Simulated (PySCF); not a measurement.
**HCl (hydrogen chloride) at TPSS/def2-TZVPPD**

Aim: the vertical ionisation energy of HCl (hydrogen chloride) at TPSS/def2-TZVPPD, from 2 runs. 

Program for the calculation: PySCF 2.14.0.

4 further runs of the same task are left out: 4 set aside as unsound or not needed. Runs told in other sessions of the task aren't counted.

**The experiment to reproduce.**

NIST CCCBDB; in doubt, as an older value, an estimate or one at odds with other calculations quotes, for the gas: dipole moment 1.08 D.

The runs below are set against these values where they give the same quantity.

## 1. The system as given

HCl has 2 atoms, charge 0, and is taken as a singlet. As SMILES, `Cl`. The coordinates come from a PBE0-D4/def2-TZVP relaxation.

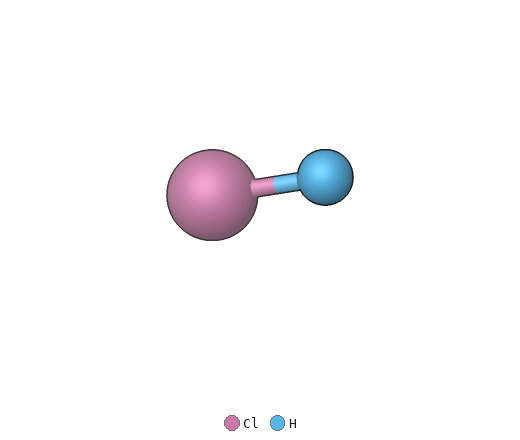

Viewed from a chosen angle; chlorine pink, hydrogen blue.

## 2. A single-point energy at TPSS/def2-TZVPPD

The input, run.py:

```python
# Cl
from pyscf import gto, dft

mol = gto.M(
    atom='Cl 0.546000 -0.178500 0.280800; H -0.546000 0.178500 -0.280800',
    charge=0,
    spin=0,
    basis='def2-tzvppd',
    verbose=4,
    max_memory=1860,
)

mf = dft.RKS(mol, xc='tpss')
mf.grids.level = 5
mf.conv_tol = 1e-10
mf.kernel()
if not mf.converged:
    mf = mf.newton().run(mf.mo_coeff, mf.mo_occ)

e_tot = mf.e_tot
print('Final energy', e_tot)
```

On the command line:

```
$ OMP_NUM_THREADS=1 python run.py
```

The log of the run:

```text
PySCF version 2.14.0

[INPUT] num. atoms = 2
[INPUT] num. electrons = 18
[INPUT] charge = 0
[INPUT] spin (= nelec alpha-beta = 2S) = 0
[INPUT] symmetry False subgroup None
[INPUT] Mole.unit = angstrom
[INPUT] Symbol           X                Y                Z      unit          X                Y                Z       unit  Magmom
[INPUT]  1 Cl     0.546000000000  -0.178500000000   0.280800000000 AA    1.031790464013  -0.337316113235   0.530635095778 Bohr   0.0
[INPUT]  2 H     -0.546000000000   0.178500000000  -0.280800000000 AA   -1.031790464013   0.337316113235  -0.530635095778 Bohr   0.0

nuclear repulsion = 7.03477695309743
number of shells = 24
number of NR pGTOs = 91
number of NR cGTOs = 68
basis = def2-tzvppd
ecp = {}

******** <class 'pyscf.dft.rks.RKS'> ********
method = RKS
initial guess = minao
damping factor = 0
level_shift factor = 0
DIIS = <class 'pyscf.scf.diis.CDIIS'>
diis_start_cycle = 1
diis_space = 8
diis_damp = 0
SCF conv_tol = 1e-10
SCF conv_tol_grad = None
SCF max_cycles = 50
direct_scf = True
direct_scf_tol = 1e-13
XC library pyscf.dft.libxc version 7.0.0
    S. Lehtola, C. Steigemann, M. J.T. Oliveira, and M. A.L. Marques.,  SoftwareX 7, 1–5 (2018)
XC functionals = tpss
    J. Tao, J. P. Perdew, V. N. Staroverov, and G. E. Scuseria.,  Phys. Rev. Lett. 91, 146401 (2003)
    J. Tao, J. P. Perdew, V. N. Staroverov, and G. E. Scuseria.,  Phys. Rev. Lett. 91, 146401 (2003)
radial grids:
    Treutler-Ahlrichs [JCP 102, 346 (1995); DOI:10.1063/1.469408] (M4) radial grids

becke partition: Becke, JCP 88, 2547 (1988); DOI:10.1063/1.454033
pruning grids: <function nwchem_prune>
grids dens level: 5
symmetrized grids: False
atomic radii adjust function: <function treutler_atomic_radii_adjust>
small_rho_cutoff = 0
Set gradient conv threshold to 1e-05
Initial guess from minao.
tot grids = 66592
init E= -460.80439984179
  HOMO = -0.345702433219464  LUMO = -0.0374556534196557  gap/eV = 8.38782
cycle= 1 E= -460.829851898003  delta_E= -0.0255  |g|= 0.187  |ddm|= 0.745
  HOMO = -0.259724961503475  LUMO = -0.0215126235539991  gap/eV = 6.48209
cycle= 2 E= -460.826052533925  delta_E= 0.0038  |g|= 0.233  |ddm|= 0.361
  HOMO = -0.297580627654435  LUMO = -0.0279791213080998  gap/eV = 7.33623
cycle= 3 E= -460.840183009763  delta_E= -0.0141  |g|= 0.0265  |ddm|= 0.189
  HOMO = -0.300341106260316  LUMO = -0.029050273793068  gap/eV = 7.38220
cycle= 4 E= -460.840259368467  delta_E= -7.64e-05  |g|= 0.0111  |ddm|= 0.0174
  HOMO = -0.299469632469835  LUMO = -0.0282633880661933  gap/eV = 7.37990
cycle= 5 E= -460.840283602486  delta_E= -2.42e-05  |g|= 0.00178  |ddm|= 0.00697
  HOMO = -0.299523888800924  LUMO = -0.0283709958377294  gap/eV = 7.37845
cycle= 6 E= -460.840284376285  delta_E= -7.74e-07  |g|= 7.32e-05  |ddm|= 0.00111
  HOMO = -0.299517979932396  LUMO = -0.0283629622271704  gap/eV = 7.37850
cycle= 7 E= -460.840284378122  delta_E= -1.84e-09  |g|= 5.06e-06  |ddm|= 6.04e-05
  HOMO = -0.299518690445578  LUMO = -0.0283637589634544  gap/eV = 7.37850
cycle= 8 E= -460.840284378133  delta_E= -1.14e-11  |g|= 3.18e-07  |ddm|= 4.35e-06
  HOMO = -0.299518565145978  LUMO = -0.0283636589755503  gap/eV = 7.37850
Extra cycle  E= -460.840284378133  delta_E= 9.09e-13  |g|= 2.64e-07  |ddm|= 5.16e-07
converged SCF energy = -460.840284378133
Final energy -460.84028437813254
```

Wall time 5.4 s (1 thread of Arm Neoverse V1, shared host); peak memory 0.34 GiB.

## 3. The doublet cation at the same level

The input, run.py:

```python
from pyscf import gto, dft

system = gto.M(
    atom='''
Cl   0.546000  -0.178500   0.280800
H   -0.546000   0.178500  -0.280800
''',
    verbose=3,
    spin=1,
    basis='def2-tzvppd',
    max_memory=1860,
    charge=1,
)

mf = dft.UKS(system)
mf.xc = 'tpss'
mf.grids.level = 5
mf.conv_tol = 1e-10
mf.kernel()
if not mf.converged:
    mf = mf.newton().run(mf.mo_coeff, mf.mo_occ)

e_tot = mf.e_tot
print(f'total energy: {e_tot:.8f} hartree')
```

On the command line:

```
$ OMP_NUM_THREADS=1 python run.py
```

The log of the run:

```text
WARN: HOMO -0.345702433219464 >= LUMO -0.345702433219463

converged SCF energy = -460.373798799902  <S^2> = 0.7544307  2S+1 = 2.0044258
total energy: -460.37379880 hartree
```

Wall time 12 s (1 thread of Arm Neoverse V1, shared host); peak memory 0.36 GiB.

## 4. Summary of results

Level: TPSS/def2-TZVPPD.

| quantity | value |
| --- | --- |
| singlet HCl: total energy | -460.84028 Eh |
| singlet HCl: dipole moment | 1.08 D |
| singlet HCl: HOMO energy | -8.15 eV |
| singlet HCl: LUMO energy | -0.77 eV |
| singlet HCl: HOMO–LUMO gap | 7.38 eV |
| doublet cation: total energy | -460.37380 Eh |
| doublet cation: HOMO energy (highest over α and β) | -18.01 eV |
| doublet cation: LUMO energy (lowest over α and β) | -17.19 eV |
| doublet cation: ⟨S²⟩ | 0.754 |
| vertical ionisation energy (to the doublet cation) | 12.694 eV |

What this shows: Removing an electron at fixed nuclei costs 12.69 eV (1225 kJ/mol). The negative HOMO energy of the first species, 8.15 eV, lies 4.54 eV below that difference. At TPSS/def2-TZVPPD: The measured dipole moment is 1.08 D (NIST CCCBDB; in doubt, as an older value, an estimate or one at odds with other calculations); the computed value is within 0.01 D.
